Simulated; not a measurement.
Mg2Pd: geometry relaxation (part 1 of 3)

The run: geometry relaxation of Mg2Pd (Fd-3m, 24 atoms in the cell). Method and program: DFT PBEsol, scalar-relativistic, plane waves, PAW, no spin polarisation.

The structure derives from a Materials Project entry. Figures and captions count atoms from 1; the log counts them from 0 in places.

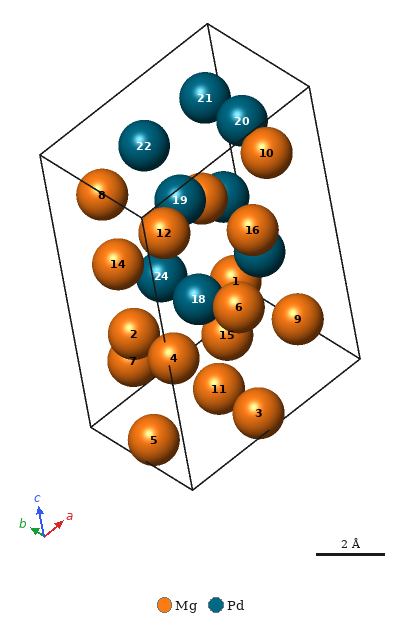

Fig. 1: The input geometry (spheres-only view of the cell of the calculation, seen slightly off an axis; atoms are numbered from 1 in the order of the input). An atom can appear more than once, as a periodic image.

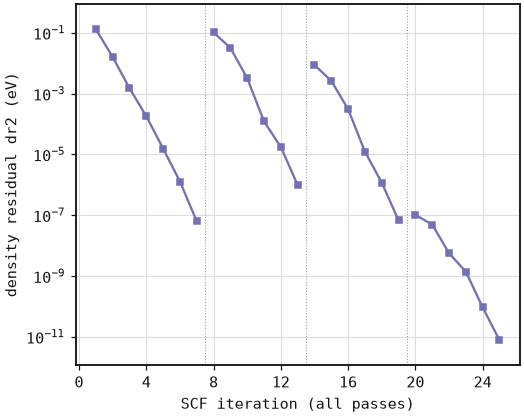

Fig. 2: Convergence of the self-consistent field: density residual dr2 against the SCF iteration. The dotted lines part the SCF passes of the relaxation: geometry steps, rejected trials and re-solves on a re-selected basis. The passes take 7, 6, 6 and 6 iterations.

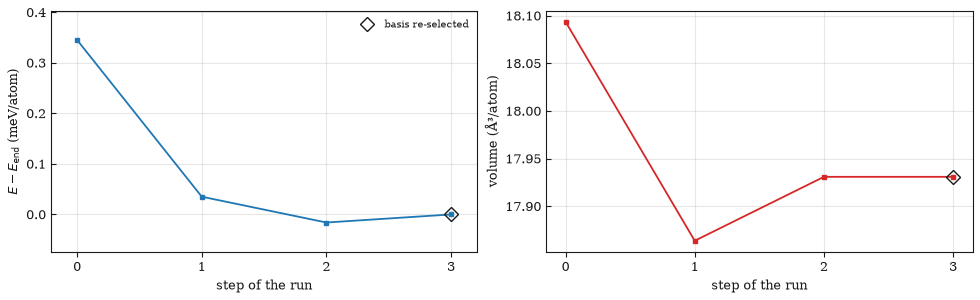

Fig. 3: Progress of the relaxation, step by step (the first geometry is step 0 here and step 1 in the log). The atoms keep their places relative to the cell (all moves are under 0.005 Å). The energy falls by 0.4 meV per atom in 2 geometry steps. Largest force component: 0.0057 eV/Å at the start, 0.00062 eV/Å at the end. Pressure: −0.66 GPa at the start and 0.00 GPa at the end. A last SCF at the same geometry on a re-selected plane-wave basis shifts the energy by +0.0 meV per atom.

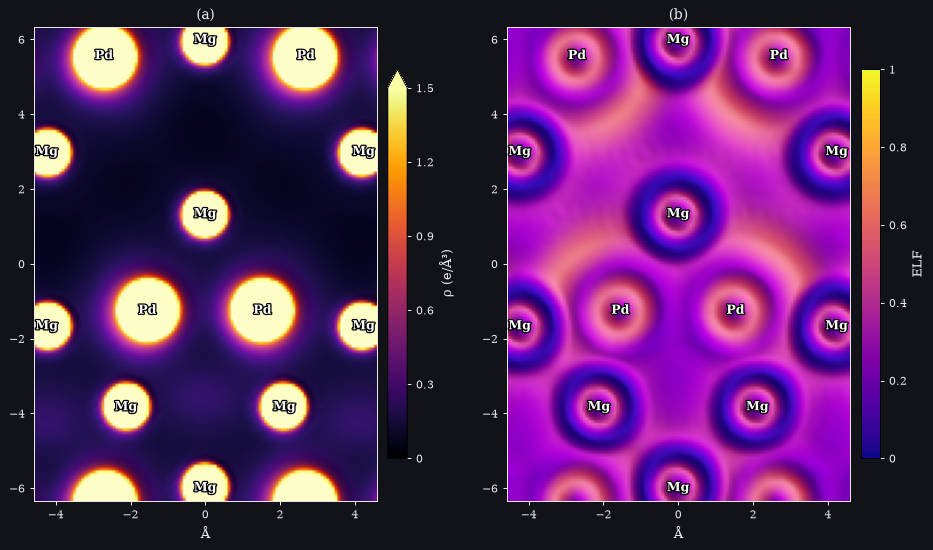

Fig. 4: (a) valence charge density (pseudo); (b) ELF on the (011̄) plane of the calculation cell. Mg–Pd (2.65 Å): ρ is about 0.26 e/Å³ halfway; the ELF is about 0.30 at the midpoint; no shared electron pair. Mg–Mg (3.03 Å): the density is about 0.11 e/Å³ at the midpoint; the ELF is about 0.35 at the midpoint (no shared electron pair). Mg–Pd (2.73 Å): ρ is about 0.24 e/Å³ halfway; the ELF is about 0.35 at the midpoint (no localised pair between them). Mg–Pd (3.00 Å): ρ is about 0.17 e/Å³ halfway, with its minimum of 0.13 e/Å³ about 1.1 Å from Mg; the ELF is about 0.30 at the midpoint; no shared electron pair. Away from the nuclei the density in this plane falls to 0.05 e/Å³ at its lowest. The ELF has a maximum of about 0.55 in the space between the atoms. The strong features right at Pd lie inside the PAW spheres (semicore, d or f shells) and say nothing about bonding. Core electrons are frozen (PAW), so the fields are smoothed inside the atomic spheres.

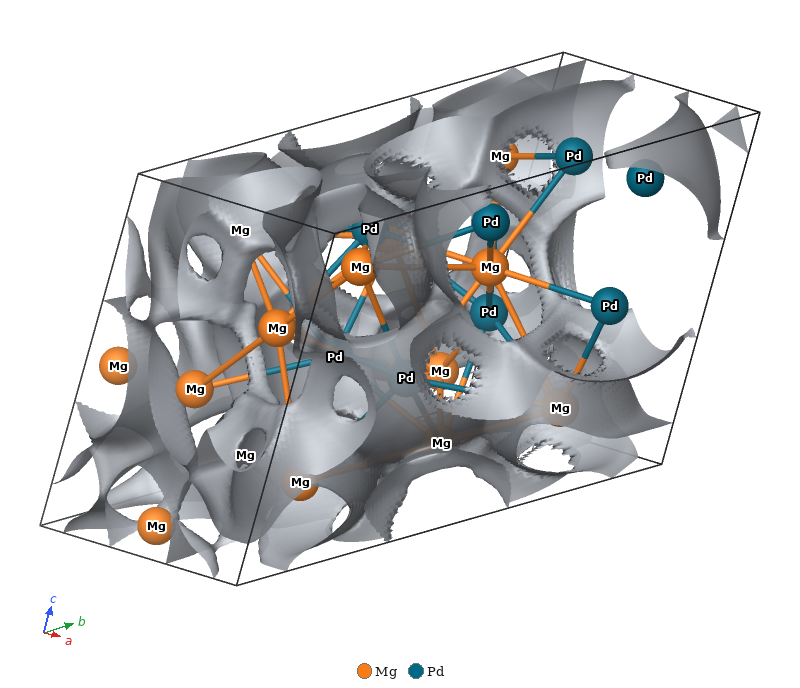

Fig. 5: Isosurface of the electron localisation function at 0.4 (grey), seen slightly off an axis. Only the valence region is drawn (cores and ρ < 0.01 e/Å³ removed). Sticks mark near contacts. The outline is the calculation cell. The ELF exceeds this value in one network that runs through the whole crystal, counted in one cell of 24 atoms. Along the contacts the grid gives the following. Mg–Pd (2.65 Å): the ELF is about 0.30 at the midpoint; no shared electron pair. Mg–Mg (3.03 Å): the ELF is about 0.35 at the midpoint; no localised pair between them.

These pictures come from the run below.

**The input**
```yaml
crystal:
  lattice:
    - [0.0, 6.0103911468, 6.0103911468]
    - [6.0103911468, 0.0, 6.0103911468]
    - [6.0103911468, 6.0103911468, 0.0]
  atoms:
    - { symbol: Mg, position: [0.80532401, 0.80532401, 0.19467599] }
    - { symbol: Mg, position: [0.05532401, 0.44467599, 0.44467599] }
    - { symbol: Mg, position: [0.44467599, 0.05532401, 0.05532401] }
    - { symbol: Mg, position: [0.05532401, 0.05532401, 0.44467599] }
    - { symbol: Mg, position: [0.05532401, 0.44467599, 0.05532401] }
    - { symbol: Mg, position: [0.44467599, 0.05532401, 0.44467599] }
    - { symbol: Mg, position: [0.19467599, 0.80532401, 0.19467599] }
    - { symbol: Mg, position: [0.19467599, 0.80532401, 0.80532401] }
    - { symbol: Mg, position: [0.80532401, 0.19467599, 0.19467599] }
    - { symbol: Mg, position: [0.80532401, 0.19467599, 0.80532401] }
    - { symbol: Mg, position: [0.44467599, 0.44467599, 0.05532401] }
    - { symbol: Mg, position: [0.19467599, 0.19467599, 0.80532401] }
    - { symbol: Mg, position: [0.625, 0.625, 0.625] }
    - { symbol: Mg, position: [0.125, 0.625, 0.625] }
    - { symbol: Mg, position: [0.625, 0.625, 0.125] }
    - { symbol: Mg, position: [0.625, 0.125, 0.625] }
    - { symbol: Pd, position: [0.7727606, 0.4090798, 0.4090798] }
    - { symbol: Pd, position: [0.4090798, 0.4090798, 0.4090798] }
    - { symbol: Pd, position: [0.4090798, 0.4090798, 0.7727606] }
    - { symbol: Pd, position: [0.8409202, 0.4772394, 0.8409202] }
    - { symbol: Pd, position: [0.8409202, 0.8409202, 0.8409202] }
    - { symbol: Pd, position: [0.4772394, 0.8409202, 0.8409202] }
    - { symbol: Pd, position: [0.8409202, 0.8409202, 0.4772394] }
    - { symbol: Pd, position: [0.4090798, 0.7727606, 0.4090798] }
basis:
  ecutwfc: 420
kpoints:
  mp_grid: { grid: [6, 6, 6] }
hamiltonian:
  xc: pbesol
scf:
  occupations: { method: gaussian, width: 0.1 }
output:
  forces: true
  stress: true
  eigenvalues: true
  write_density: true
  write_potential: true
  elf: true
  volumetric_format: npy
relax:
  adjacent_minimum: "off"
  f_tol: 0.005
  max_steps: 80
  cell: { stress_tol: 0.05 }
```

Launch command:
```bash
dft run input.yaml --threads 8 --pin off --max-ram 22528MiB --backend cpu --events-out ev --progress --plain --runs-dir out
```

**What the program printed**
```
Engine: dft, x86_64-unknown-linux-gnu
Pseudopotentials: kind: paw
Pseudopotential: Mg, paw, valence charge 10, recommended cutoff 420 eV (normal), Mg.paw
Pseudopotential: Pd, paw, valence charge 18, recommended cutoff 420 eV (normal), Pd.paw
Functional definition: PBEsol
  exchange = pbesol_x
  correlation = pbesol_c
Crystal: 24 atoms, lattice volume = 434.248 Å³
Basis set: ecut = 420 eV, 8441 PW (Γ), exchange–correlation on 120×120×120 points (8 copies of the dense FFT grid, shifted against one another)
Bands: 183, of which v1, the nominal top of the filled ones, is band 152 counted from 1 (151 counted from 0)
Symmetry: 48 space group operations
Space group: Fd-3m (ITA 227), of the structure as read, at distance tolerance 7.6e-5 Å
k-points: 16 of 216
Non-local potential: Mg, projectors of the file, l = 0: 3, l = 1: 2, l = 2: 1
Non-local potential: Pd, projectors of the file, l = 0: 2, l = 1: 2, l = 2: 2, l = 3: 1
PAW form: soft (Blöchl's): semilocal exchange-correlation on the pseudo side does not see the compensation charge
PAW frozen core: Mg, regenerated for the run's functional, and the local potential with it (the file was generated under x = pbe(κ = 0.804, μ = 0.2195149727645171), c = pbe(β = 0.06672455060314922))
PAW frozen core: Pd, regenerated for the run's functional, and the local potential with it (the file was generated under x = pbe(κ = 0.804, μ = 0.2195149727645171), c = pbe(β = 0.06672455060314922))
PAW one-centre angular grid: Mg, 110 points (default); XC on 64 Gauss nodes
PAW one-centre angular grid: Pd, 590 points (default); XC on 64 Gauss nodes
Initial density: superposition of atomic densities (neutral atoms: chi_scale 0, normalization atom), corrected by the library's trained network
Initial wavefunctions: pseudopotential atomic-orbital guess
Functional: x = pbesol(κ = 0.804, μ = 0.12345679012345678), c = pbesol(β = 0.046)
SCF iter   1: F=—  HF=-85858.416082 eV  |F-HF|=—  |Δ(HF+E_count)|=         —  Δρ=5.63e-3  dr2=1.32e-1  ethr=1.77e-3  ⟨swp⟩=5.6  Hψ=10408  notcnv=0  defer=95
preconditioner: auto → Kerker (q_TF=auto, 2.571 Å⁻¹)  [metal: Δε(μ)=0.004 eV  Ē_g=6.702 eV  σ=0.100 eV  W_gap=0.02  n_scr=136 (ndim 8)  ℏωp=18.9 eV  f_vac=0.000  D(μ)=9.67/eV (n_scr^D=58)]
SCF iter   2: F=—  HF=-85858.387745 eV  |F-HF|=—  |Δ(HF+E_count)|=   2.83e-2  Δρ=1.93e-3  dr2=1.61e-2  ethr=4.34e-5  ⟨swp⟩=3.0  Hψ=5685  notcnv=0  defer=133
SCF iter   3: F=—  HF=-85858.383786 eV  |F-HF|=—  |Δ(HF+E_count)|=   3.96e-3  Δρ=4.72e-4  dr2=1.51e-3  ethr=5.31e-6  ⟨swp⟩=2.0  Hψ=3361  notcnv=0  defer=133
SCF iter   4: F=—  HF=-85858.383398 eV  |F-HF|=—  |Δ(HF+E_count)|=   3.88e-4  Δρ=1.19e-4  dr2=1.80e-4  ethr=4.98e-7  ⟨swp⟩=2.0  Hψ=3466  notcnv=0  defer=133
SCF iter   5: F=—  HF=-85858.383378 eV  |F-HF|=—  |Δ(HF+E_count)|=   1.97e-5  Δρ=5.04e-5  dr2=1.56e-5  ethr=5.91e-8  ⟨swp⟩=2.0  Hψ=4159  notcnv=0  defer=133
SCF iter   6: F=—  HF=-85858.383850 eV  |F-HF|=—  |Δ(HF+E_count)|=   4.72e-4  Δρ=1.58e-5  dr2=1.29e-6  ethr=5.15e-9  ⟨swp⟩=2.0  Hψ=4889  notcnv=0  defer=133
SCF iter   7: F=-85858.383850 eV  HF=-85858.383850 eV  |F-HF|=5.64e-8  |Δ(HF+E_count)|=   2.92e-7  Δρ=4.15e-6  dr2=6.34e-8  ethr=3.29e-11  ⟨swp⟩=12.8  Hψ=23210  notcnv=0
SCF 1 converged in 7 iterations: F = -85858.383850 eV  dr2 = 6.34e-8
  greatest PAW one-centre occupation: 1.000 electrons in one spin orbital (limit 2), on the Mg atom at site 15 (counted from 0), in its partial waves of l = 0
relax step   1: F+E_penalty+E_count = -85858.38385001 eV  Δ(F+E_penalty+E_count) = +0.000e0 eV  max|allowed force component| = 5.712e-3 eV/Å  Δτ_max = 0.0000 Å  P = -0.664 GPa  Ω = 434.248 Å³  (7 SCF iters, dr2 threshold 1.00e-7 eV, accepted)
Crystal: 24 atoms, lattice volume = 428.731 Å³
Basis set: ecut = 420 eV, 8393 PW (Γ), exchange–correlation on 120×120×120 points (8 copies of the dense FFT grid, shifted against one another)
Initial density: handed on by an earlier stage of this run
Initial wavefunctions: those handed on with the density
iter 1 solved again at ethr=3.42e-5 eV; its pass at ethr=3.10e-3 eV (dr2=1.04e-1 eV) is discarded
SCF iter   1: F=—  HF=-85858.407184 eV  |F-HF|=—  |Δ(HF+E_count)|=         —  Δρ=2.96e-3  dr2=1.03e-1  ethr=3.42e-5  ⟨swp⟩=1.0  Hψ=11413  notcnv=0
preconditioner: auto → Kerker (q_TF=auto, 2.576 Å⁻¹)  [metal: Δε(μ)=0.012 eV  Ē_g=6.762 eV  σ=0.100 eV  W_gap=0.07  n_scr=136 (ndim 8)  ℏωp=19.0 eV  f_vac=0.000  D(μ)=9.29/eV (n_scr^D=58)]
SCF iter   2: F=—  HF=-85858.396044 eV  |F-HF|=—  |Δ(HF+E_count)|=   1.11e-2  Δρ=1.36e-3  dr2=3.19e-2  ethr=3.38e-5  ⟨swp⟩=1.0  Hψ=2928  notcnv=0
SCF iter   3: F=—  HF=-85858.391323 eV  |F-HF|=—  |Δ(HF+E_count)|=   4.72e-3  Δρ=3.47e-4  dr2=3.24e-3  ethr=1.05e-5  ⟨swp⟩=1.5  Hψ=2983  notcnv=0
SCF iter   4: F=—  HF=-85858.390848 eV  |F-HF|=—  |Δ(HF+E_count)|=   4.76e-4  Δρ=1.29e-4  dr2=1.22e-4  ethr=1.07e-6  ⟨swp⟩=2.0  Hψ=3726  notcnv=0
SCF iter   5: F=—  HF=-85858.391297 eV  |F-HF|=—  |Δ(HF+E_count)|=   4.49e-4  Δρ=4.11e-5  dr2=1.76e-5  ethr=4.01e-8  ⟨swp⟩=2.0  Hψ=3781  notcnv=0
SCF iter   6: F=-85858.391294 eV  HF=-85858.391294 eV  |F-HF|=5.94e-7  |Δ(HF+E_count)|=   2.72e-6  Δρ=1.31e-5  dr2=9.79e-7  ethr=3.62e-10  ⟨swp⟩=9.6  Hψ=19748  notcnv=0
SCF 2 converged in 6 iterations: F = -85858.391294 eV  dr2 = 9.79e-7
  greatest PAW one-centre occupation: 1.000 electrons in one spin orbital (limit 2), on the Mg atom at site 14 (counted from 0), in its partial waves of l = 0
relax step   2: F+E_penalty+E_count = -85858.39129374 eV  Δ(F+E_penalty+E_count) = -7.444e-3 eV  max|allowed force component| = 1.038e-3 eV/Å  Δτ_max = 0.0046 Å  P = +0.278 GPa  Ω = 428.731 Å³  energy of the carried Pulay correction = +5.050e-4 eV  (6 SCF iters, dr2 threshold 1.10e-6 eV, accepted)
Crystal: 24 atoms, lattice volume = 430.341 Å³
iter 1 solved again at ethr=2.56e-6 eV; its pass at ethr=3.10e-3 eV (dr2=7.79e-3 eV) is discarded
```

Cost: the PBEsol cell relaxation behind this (24 atoms in its input) took 37 s of wall time on 8 threads of Intel Xeon Platinum 8488C (Sapphire Rapids), with a peak memory of 3.4 GiB. The host was shared, so the time is rough. The program was a development build.
